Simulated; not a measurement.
# Phonon dispersion of BP

BP in the cubic space group F4̄3m, a = 4.487 Å. The phonons were computed with LDA by density-functional perturbation theory on 4 × 4 × 4 wavevectors. The density of states is smoothed a little.

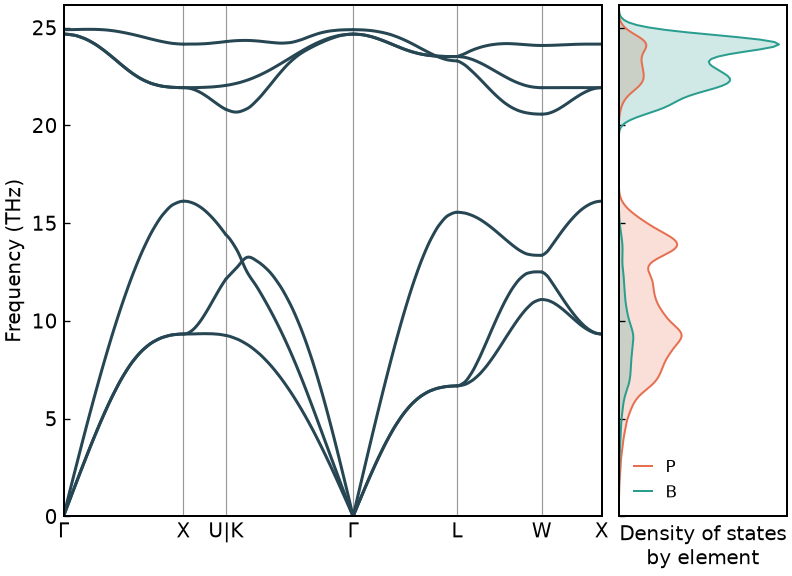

**How many atoms does the primitive cell hold, judging by the number of branches?** Two: there are 6 branches, three for each atom.

**What is the widest gap in the spectrum on these lines?** It runs from 16.12 to 20.57 THz, with three branches below it.

**What do the slopes of the acoustic branches at Γ tell?** The slopes of the acoustic branches next to Γ give speeds of sound towards X of 7.3 km/s for the two transverse waves and 10.9 km/s for the longitudinal one.

**Which of the acoustic branches coincide along a line from Γ?** Along Γ–X, for example, the two lowest branches coincide: they are the transverse acoustic pair, which reaches 9.33 THz at X.

Under the gap P carries about 85 % of the kinetic energy, over it B carries about 85 %.

Run time: 49 s on 2 threads of Arm Neoverse V1, shared host (DFPT phonons, LDA, BP, 2 atoms, k-mesh 8×8×8, cutoff 420 eV, q-mesh 4×4×4).
